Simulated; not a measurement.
# Vibrational modes of CaC₂

CaC₂ in the orthorhombic space group Immm. The arrows show how the atoms move in one of the vibrations at the zone centre; half a period later all arrows turn round. Modes computed with PBEsol by linear response, at the computed lattice constants.

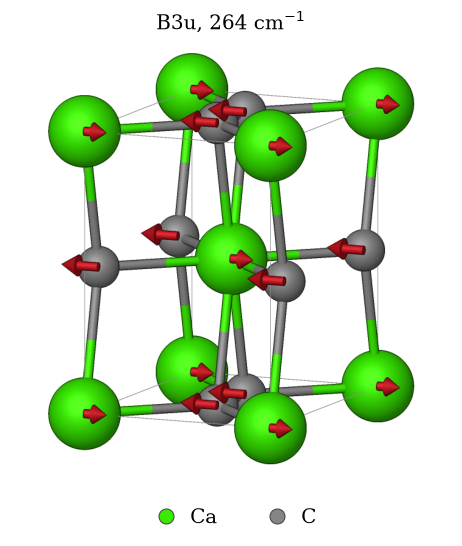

The B3u mode at 264 cm⁻¹: C has 63 % of the kinetic energy. For polar vibrations these are the transverse frequencies; the longitudinal partner, which the crystal's own electric field lifts, lies higher.

Away from the zone centre this structure has imaginary frequencies with PBEsol, so it isn't stable at this level.

The structure is taken as given: this run doesn't tell whether it is the form that the compound takes at room conditions.

Run time: 21 s on 1 × NVIDIA GB200 (shared by up to 2 runs) with 16 threads of Arm Neoverse V2, shared host (DFPT phonons, PBEsol, CaC2, 3 atoms, k-mesh 10×10×10, cutoff 420 eV).
